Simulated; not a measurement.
# Infrared spectrum of SnO₂ from first principles

Cassiterite (SnO₂) in the tetragonal space group P4₂/mnm; a = 4.722 Å and c = 3.190 Å. The modes were computed with LDA by linear response (a plane-wave cutoff of 420 eV and 6 × 6 × 8 k-points), at the computed lattice constants. Each line is drawn with a width of 10 cm⁻¹, chosen for the plot; the lines are those of transverse modes, and the longitudinal ones of polar modes lie higher.

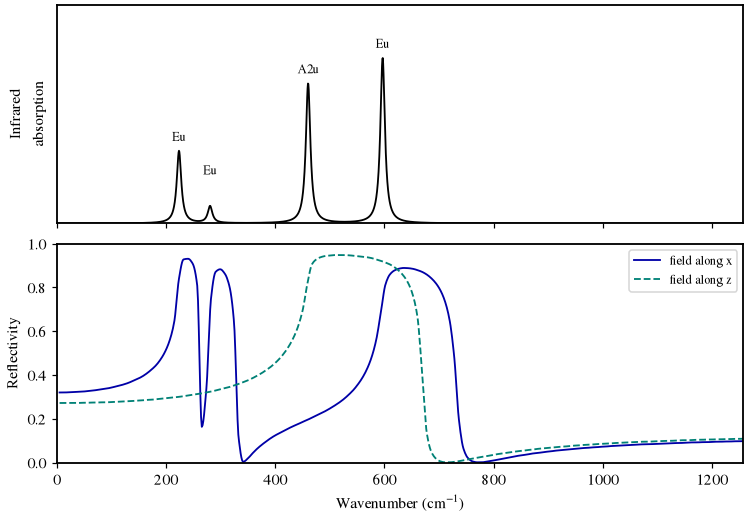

**At which wavenumber is the strongest infrared line?** 596.8 cm⁻¹.

**How many lines does the infrared spectrum show, counting those above 3 % of the strongest?** Four, although there are 15 optical modes at the zone centre.

| frequency (cm⁻¹) | modes | symmetry | infrared (strongest = 100) |
| --- | --- | --- | --- |
| 103.6 | 1 | B1g | 0 |
| 146.3 | 1 | B1u | 0 |
| 223.8 | 2 | Eu | 44 |
| 280.7 | 2 | Eu | 10 |
| 348.2 | 1 | A2g | 0 |
| 460.3 | 1 | A2u | 85 |
| 466.6 | 2 | Eg | 0 |
| 559.1 | 1 | B1u | 0 |
| 596.8 | 2 | Eu | 100 |
| 626.8 | 1 | A1g | 0 |
| 754.8 | 1 | B2g | 0 |

With the field along x more than 80 % of the light is reflected from about 220 to 255 cm⁻¹, from about 285 to 315 cm⁻¹ and from about 600 to 700 cm⁻¹: reststrahlen bands. The reflectivity treats each mode as an oscillator whose damping is assumed to be 2 % of its frequency.

Run time: 51 s on 8 threads of Arm Neoverse V1, shared host (DFPT phonons, LDA, SnO2, 6 atoms, k-mesh 6×6×8, cutoff 420 eV).
